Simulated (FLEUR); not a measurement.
## ErBi: parallel and opposed starts

Aim: find out whether ErBi carries moments, and which collinear order costs least.

Method: PBE with U = 6 eV on Er f; all-electron FLAPW, Dirac cores, scalar-relativistic bands, in FLEUR MaX-R8.1.

**1. The structure**

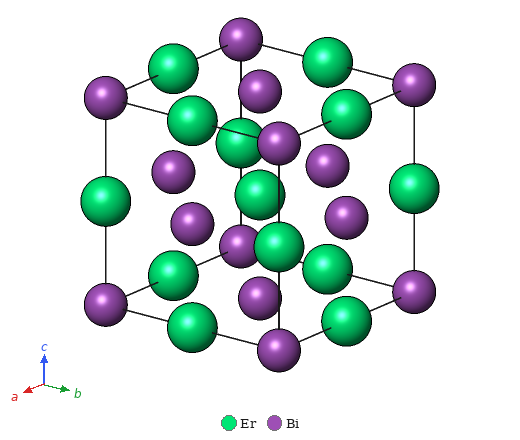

Start, viewed from a free direction; erbium green, bismuth purple. This picture shows the conventional cell, with its axes. Some periodic images of atoms are drawn too.

As a file:

```cif
data_structure
_symmetry_space_group_name_H-M 'P 1'
_symmetry_Int_Tables_number 1
_cell_length_a 4.3742
_cell_length_b 4.3742
_cell_length_c 4.3742
_cell_angle_alpha 60.000
_cell_angle_beta 60.000
_cell_angle_gamma 60.000
_cell_volume 59.18
loop_
_atom_site_label
_atom_site_type_symbol
_atom_site_fract_x
_atom_site_fract_y
_atom_site_fract_z
_atom_site_occupancy
Er1 Er 0.50000 0.50000 0.50000 1
Bi2 Bi 0.00000 0.00000 0.00000 1
```

**2. Run 1 (ferro +)**

The parallel start comes first: it shows whether parallel moments hold. The U counters the self-interaction that shrinks the moments of a localised shell.

The file n_mmp_mat seeds the f occupations with whole cubic orbitals by Hund's first rule, so that the U acts from the first pass. inpgen writes inp.xml from crystal.txt; cutoffs, mixing, functional, smearing and local orbitals are then set in the file. The k list default-1 (kpts.xml, not shown) is a Γ-centred 6×6×6 mesh; where the ranks do not divide the number of points, some are split in two of half the weight.

File inp.xml:

```
<?xml version="1.0" encoding="UTF-8" standalone="no"?>
<fleurInput fleurInputVersion="0.39">
   <comment>
      ErBi
   </comment>
   <calculationSetup>
      <cutoffs Kmax="3.6" Gmax="10.8" GmaxXC="10.8" numbands="0"/>
      <scfLoop itmax="130" minDistance="0.0001" maxIterBroyd="15" imix="Anderson" alpha="0.05" precondParam="0.0" spinf="2.0" sdNocoIR="T"/>
      <coreElectrons ctail="T" frcor="F" kcrel="0" coretail_lmax="0"/>
      <xcFunctional name="pbe" relativisticCorrections="F"/>
      <magnetism jspins="2"/>
      <soc l_soc="F" theta="0.0" phi="0.0" spav="F"/>
      <expertModes spex="0" secvar="F"/>
      <geometryOptimization l_f="F" forcealpha="1.0" forcemix="BFGS" epsdisp="0.00001" epsforce="0.00001"/>
      <ldaU l_linMix="F" mixParam="0.05" spinf="1.0"/>
   </calculationSetup>
   <cell>
      <bzIntegration valenceElectrons="37.0" mode="hist" fermiSmearingEnergy="0.00110248">
         <kPointListSelection listName="default-1"/>
         <xi:include xmlns:xi="http://www.w3.org/2001/XInclude" href="kpts.xml"> </xi:include>
      </bzIntegration>
      <xi:include xmlns:xi="http://www.w3.org/2001/XInclude" href="sym.xml"> </xi:include>
      <bulkLattice scale="1.0">
         <bravaisMatrix>
            <row-1>    0.0000000000000000     5.8449229033877996     5.8449229033877996</row-1>
            <row-2>    5.8449229033877996     0.0000000000000000     5.8449229033877996</row-2>
            <row-3>    5.8449229033877996     5.8449229033877996     0.0000000000000000</row-3>
         </bravaisMatrix>
      </bulkLattice>
   </cell>
   <atomSpecies>
      <species name="Erbium (Er3.001" element="Er" atomicNumber="68">
         <mtSphere radius="2.8" gridPoints="925" logIncrement="0.014"/>
         <atomicCutoffs lmax="10" lnonsphr="8"/>
         <electronConfig flipSpins="F">
            <coreConfig>(1s1/2) (2s1/2) (2p1/2) (2p3/2) (3s1/2) (3p1/2) (3p3/2) (4s1/2) (3d3/2) (3d5/2) (4p1/2) (4p3/2) (4d3/2) (4d5/2)</coreConfig>
            <valenceConfig>(5s1/2) (5p1/2) (5p3/2) (6s1/2) (4f5/2) (4f7/2)</valenceConfig>
            <stateOccupation state="(4f5/2)" spinUp="3.0" spinDown="2.1428571428571"/>
            <stateOccupation state="(4f7/2)" spinUp="4.0" spinDown="2.8571428571429"/>
         </electronConfig>
         <energyParameters s="6" p="6" d="5" f="4"/>
         <ldaU l="3" U="6.0" J="0.0" l_amf="F"/>
         <lo type="SCLO" l="0" n="5" eDeriv="0"/>
         <lo type="SCLO" l="1" n="5" eDeriv="0"/>
      </species>
      <species name="Bismuth (Bi)" element="Bi" atomicNumber="83">
         <mtSphere radius="2.8" gridPoints="925" logIncrement="0.015"/>
         <atomicCutoffs lmax="10" lnonsphr="8"/>
         <electronConfig flipSpins="F">
            <coreConfig>(1s1/2) (2s1/2) (2p1/2) (2p3/2) (3s1/2) (3p1/2) (3p3/2) (4s1/2) (3d3/2) (3d5/2) (4p1/2) (4p3/2) (5s1/2) (4d3/2) (4d5/2) (5p1/2) (5p3/2) (4f5/2) (4f7/2)</coreConfig>
            <valenceConfig>(6s1/2) (5d3/2) (5d5/2) (6p1/2) (6p3/2)</valenceConfig>
            <stateOccupation state="(6p1/2)" spinUp="0.500000" spinDown="0.500000"/>
            <stateOccupation state="(6p3/2)" spinUp="1.000000" spinDown="1.000000"/>
         </electronConfig>
         <energyParameters s="6" p="6" d="6" f="5"/>
         <lo type="SCLO" l="2" n="5" eDeriv="0"/>
      </species>
   </atomSpecies>
   <atomGroups>
      <atomGroup species="Erbium (Er3.001">
         <relPos label="                   1">1.000/2.000 1.000/2.000 1.000/2.000</relPos>
         <force calculate="T" relaxXYZ="TTT"/>
      </atomGroup>
      <atomGroup species="Bismuth (Bi)">
         <relPos label="                   2">.0000000000 .0000000000 .0000000000</relPos>
         <force calculate="T" relaxXYZ="TTT"/>
      </atomGroup>
   </atomGroups>
   <output dos="F" band="F" slice="F">
      <bandDOS minEnergy="-.5*Htr" maxEnergy="0.5*Htr" sigma="0.015" storeEVData="T"/>
      <plotting iplot="0" polar="F">
         <plot TwoD="T" vec1="  1.0  0.0  0.0" vec2="  0.0  1.0  0.0" vec3="  0.0  0.0  1.0" zero="  0.0  0.0  0.0" file="plot"/>
      </plotting>
      <moessbauerParams electricFieldGradient="F" isomerShift="F" coreHyperfine="F" valenceHyperfine="F"/>
   </output>
</fleurInput>
```

File crystal.txt:

```
ErBi
&input film=F cartesian=F /
0.00000000000  3.09300000000  3.09300000000
3.09300000000  0.00000000000  3.09300000000
3.09300000000  3.09300000000  0.00000000000
1.8897261246
1.0 1.0 1.0

2
68 0.50000000000  0.50000000000  0.50000000000 : 3.001
83 0.00000000000  0.00000000000  0.00000000000

&kpt div1=6 div2=6 div3=6 gamma=T /
```

Started as:

```
$ OMP_NUM_THREADS=1 inpgen -f crystal.txt > inpgen.log  # inp.xml is then edited as shown
$ OMP_NUM_THREADS=1 mpirun -n 4 fleur_MPI > fleur.log
```

The program printed:

```text
Welcome to FLEUR        (www.flapw.de)
      MaX-Release 8.1          (www.max-centre.eu)

 ========== k-point set info ==========
 Selected k-point list: default-1
 k-point list type: mesh
 6 x 6 x 6
 Number of k points: 16

 ------------Calculation Setup---------------------------
 Number of MPI-tasks      :            4
 Number of PE/node        :            4
 Number of OMP-threads    :            1
 k-points in parallel     :            4
 pe's per k-point         :            1
 No of k-point loops      :            4
 Eigenvalue solver        :       lapack
 Number of basis functions:          352
 Approximate size of matrices (H+S) per k-point:         0.002 GB
 --------------------------------------------------------
 Iteration:     1   Distance:      45.15367654 me/bohr^3
 Iteration:     2   Distance:      42.11102684 me/bohr^3
 Iteration:     3   Distance:      31.70134651 me/bohr^3
 Iteration:     4   Distance:      40.93199385 me/bohr^3
 Iteration:     5   Distance:      99.40454569 me/bohr^3
 Iteration:     6   Distance:      30.32699713 me/bohr^3
 Iteration:     7   Distance:       7.55466234 me/bohr^3
 Iteration:     8   Distance:       3.33251802 me/bohr^3
 Iteration:     9   Distance:       3.57477479 me/bohr^3
 Iteration:    10   Distance:       3.32196600 me/bohr^3
 Iteration:    11   Distance:       2.49036356 me/bohr^3
 Iteration:    12   Distance:       2.10051279 me/bohr^3
 Iteration:    13   Distance:       1.92340668 me/bohr^3
 Iteration:    14   Distance:       1.57874039 me/bohr^3
 Iteration:    15   Distance:       1.15223087 me/bohr^3
 Iteration:    16   Distance:       0.99200748 me/bohr^3
 Iteration:    17   Distance:       0.42439193 me/bohr^3
 Iteration:    18   Distance:       0.28745152 me/bohr^3
 Iteration:    19   Distance:       0.06530085 me/bohr^3
 Iteration:    20   Distance:       0.02395057 me/bohr^3
 Iteration:    21   Distance:       0.03772676 me/bohr^3
 Iteration:    22   Distance:       0.02483987 me/bohr^3
 Iteration:    23   Distance:       0.00998458 me/bohr^3
 Iteration:    24   Distance:       0.00336953 me/bohr^3
 Iteration:    25   Distance:       0.00029371 me/bohr^3
 Iteration:    26   Distance:       0.00014462 me/bohr^3
 Iteration:    27   Distance:       0.00009523 me/bohr^3

 ********************************************************************
 Run finished successfully
 Stop message:
   all done
 ********************************************************************

--- out.xml (last complete iteration) ---
<iteration numberForCurrentRun="   27" overallNumber="   27">
         [... left out ...]
         <bandgap value="0.0893943848" units="eV"/>
         <sumValenceSingleParticleEnergies value="-10.4763927329" units="Htr"/>
         <FermiEnergy value="0.2926375676" units="Htr"/>
         <valenceDensity>
            <mtCharges spin="1">
               <mtCharge atomType="1" total="11.5435742" s="1.1018525" p="3.0328297" d="0.4191989" f="6.9869380"/>
               <mtCharge atomType="2" total="6.8069232" s="0.7695100" p="1.0588683" d="4.9702660" f="0.0063985"/>
            </mtCharges>
            <mtCharges spin="2">
               <mtCharge atomType="1" total="8.5962796" s="1.0980480" p="3.0248733" d="0.3678111" f="4.1028515"/>
               <mtCharge atomType="2" total="6.8074920" s="0.7711642" p="1.0609788" d="4.9679300" f="0.0057396"/>
            </mtCharges>
            <spinDependentCharge spin="1" total="19.9865138" interstitial="1.6360164" mtSpheres="18.3504974"/>
            <spinDependentCharge spin="2" total="17.0134862" interstitial="1.6097147" mtSpheres="15.4037715"/>
            <totalCharge value="37.0000000000"/>
         </valenceDensity>
         [... left out ...]
         <allElectronCharges>
            <spinDependentCharge spin="1" total="76.9865138" interstitial="1.6363600" mtSpheres="75.3501538"/>
            <spinDependentCharge spin="2" total="74.0134862" interstitial="1.6100586" mtSpheres="72.4034277"/>
            <totalCharge value="150.9999999804"/>
         </allElectronCharges>
         <magneticMomentsInMTSpheres units="muBohr">
            <globalMagMoment atomType="1" vec="0.00000   0.00000   2.94729"/>
            <localMagMoment atomType="1" vec="0.00000   0.00000   2.94729"/>
            <globalMagMoment atomType="2" vec="0.00000   0.00000  -0.00057"/>
            <localMagMoment atomType="2" vec="0.00000   0.00000  -0.00057"/>
         </magneticMomentsInMTSpheres>
         <moessbauerParams unitsHFF="kG" unitsIS="e/bohr^3" unitsEFG="Htr/bohr^2">
         </moessbauerParams>
         <totalEnergy value="   -34681.3322403294" units="Htr">
            <sumOfEigenvalues value="   -21402.6397577282">
               <coreElectrons value="-21392.1633649953"/>
               <valenceElectrons value="-10.4763927329"/>
            </sumOfEigenvalues>
            <densityCoulombPotentialIntegral value="-60222.4357611326"/>
            <densityEffectivePotentialIntegral value="-61109.5993256457"/>
            <chargeDenXCDenIntegral value="-678.0606210454"/>
            <FockExchangeEnergyValence value="0.0000000000"/>
            <FockExchangeEnergyCore value="0.0000000000"/>
            <atomTypeDependentContributions atomType="1">
               <electronNucleiInteractionDifferentMTs value="16185.5611084681"/>
               <MadelungTerm value="-30.6401561742"/>
            </atomTypeDependentContributions>
            <atomTypeDependentContributions atomType="2">
               <electronNucleiInteractionDifferentMTs value="27351.7262862079"/>
               <MadelungTerm value="-32.2925532834"/>
            </atomTypeDependentContributions>
            <dftUCorrection value="-1.2067974985"/>
            <tkbTimesEntropy value="0.0000532415"/>
            <freeEnergy value="-34681.3322935709"/>
            <extrapolationTo0K value="-34681.3322669501"/>
         </totalEnergy>
         <ldaUDensityMatrix>
            <densityMatrixFor spin="1" atomType="1" uIndex="1" l="3" U="6.00000000" J="0.00000000">
               (+0.99870,+0.00000) (+0.00000,+0.00000) (+0.00000,+0.00000) (+0.00000,+0.00000) (+0.00107,+0.00000) (+0.00000,+0.00000) (+0.00000,+0.00000)
               (+0.00000,+0.00000) (+0.99686,+0.00000) (+0.00000,+0.00000) (+0.00000,+0.00000) (+0.00000,+0.00000) (+0.00046,+0.00000) (+0.00000,+0.00000)
               (+0.00000,+0.00000) (+0.00000,+0.00000) (+0.99815,+0.00000) (+0.00000,+0.00000) (+0.00000,+0.00000) (+0.00000,+0.00000) (+0.00107,+0.00000)
               (+0.00000,+0.00000) (+0.00000,+0.00000) (+0.00000,+0.00000) (+0.99953,+0.00000) (+0.00000,+0.00000) (+0.00000,+0.00000) (+0.00000,+0.00000)
               (+0.00107,+0.00000) (+0.00000,+0.00000) (+0.00000,+0.00000) (+0.00000,+0.00000) (+0.99815,+0.00000) (+0.00000,+0.00000) (+0.00000,+0.00000)
               (+0.00000,+0.00000) (+0.00046,+0.00000) (+0.00000,+0.00000) (+0.00000,+0.00000) (+0.00000,+0.00000) (+0.99686,+0.00000) (+0.00000,+0.00000)
               (+0.00000,+0.00000) (+0.00000,+0.00000) (+0.00107,+0.00000) (+0.00000,+0.00000) (+0.00000,+0.00000) (+0.00000,+0.00000) (+0.99870,+0.00000)
            </densityMatrixFor>
            <densityMatrixFor spin="2" atomType="1" uIndex="1" l="3" U="6.00000000" J="0.00000000">
               (+0.39842,+0.00000) (+0.00000,+0.00000) (+0.00000,+0.00000) (+0.00000,+0.00000) (-0.46310,+0.00000) (+0.00000,+0.00000) (+0.00000,+0.00000)
               (+0.00000,+0.00000) (+0.99560,+0.00000) (+0.00000,+0.00000) (+0.00000,+0.00000) (+0.00000,+0.00000) (+0.00067,+0.00000) (+0.00000,+0.00000)
               (+0.00000,+0.00000) (+0.00000,+0.00000) (+0.63756,+0.00000) (+0.00000,+0.00000) (+0.00000,+0.00000) (+0.00000,+0.00000) (-0.46310,+0.00000)
               (+0.00000,+0.00000) (+0.00000,+0.00000) (+0.00000,+0.00000) (+0.03970,+0.00000) (+0.00000,+0.00000) (+0.00000,+0.00000) (+0.00000,+0.00000)
               (-0.46310,+0.00000) (+0.00000,+0.00000) (+0.00000,+0.00000) (+0.00000,+0.00000) (+0.63756,+0.00000) (+0.00000,+0.00000) (+0.00000,+0.00000)
               (+0.00000,+0.00000) (+0.00067,+0.00000) (+0.00000,+0.00000) (+0.00000,+0.00000) (+0.00000,+0.00000) (+0.99560,+0.00000) (+0.00000,+0.00000)
               (+0.00000,+0.00000) (+0.00000,+0.00000) (-0.46310,+0.00000) (+0.00000,+0.00000) (+0.00000,+0.00000) (+0.00000,+0.00000) (+0.39842,+0.00000)
            </densityMatrixFor>
         </ldaUDensityMatrix>
         <ldaUDensityMatrixConvergence>
            <distance spin="1" distance="0.000000"/>
            <distance spin="2" distance="0.000006"/>
         </ldaUDensityMatrixConvergence>
         <densityConvergence units="me/bohr^3">
            <chargeDensity spin="1" distance="0.0000204759"/>
            <chargeDensity spin="2" distance="0.0000917675"/>
            <overallChargeDensity distance="0.0000952318"/>
            <spinDensity distance="0.0000928007"/>
         </densityConvergence>
      </iteration>
```

Wall time 19 s (4 MPI ranks of Intel Xeon 6975P-C (Granite Rapids), shared host); peak memory 0.26 GiB; 76 s of CPU time.

Spin moment in the muffin-tin sphere by atom:

```
atom  spin moment in the muffin-tin sphere (μB)
 Er1                                       2.95
 Bi2                                       0.00
```

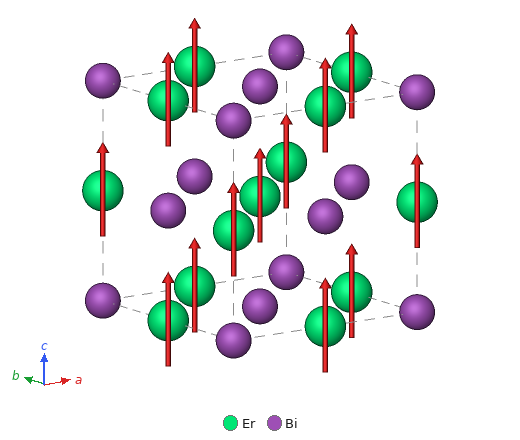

Spin moment in the muffin-tin sphere as arrows, the longest 2.95 μB. Up and down stand for the sign. Arrows give size and sign along the axis of quantisation, drawn up and down the page. Some periodic images of atoms are drawn too.

Read from the output:

```yaml
free_energy: -943727.1286 eV
program_s_band_gap_on_this_mesh_in_a_metal_only_a_level_spacing: 0.08939 eV
magnetization: 2.973 μB
final_state: ferromagnetic
```

After 27 cycles the largest moment stands at 2.95 μB.

[end of part 1 of 3]

[Logs and program files are shortened in this print: banners, set-up blocks, solver, clock and traceback lines can be left out without a mark of their own.]

[Logs are printed without paths, hosts, clocks, repeated set-up lines and the standing remarks that a program may print on its own settings, such as how far it seeks lower states.]

[Hosts, paths, dates, database ids (printed as entryN), source tags and the programs' standing remarks are cut or masked in the printed files.]

[Where a cell is said to come from a database of computed structures, the database is the Materials Project.]
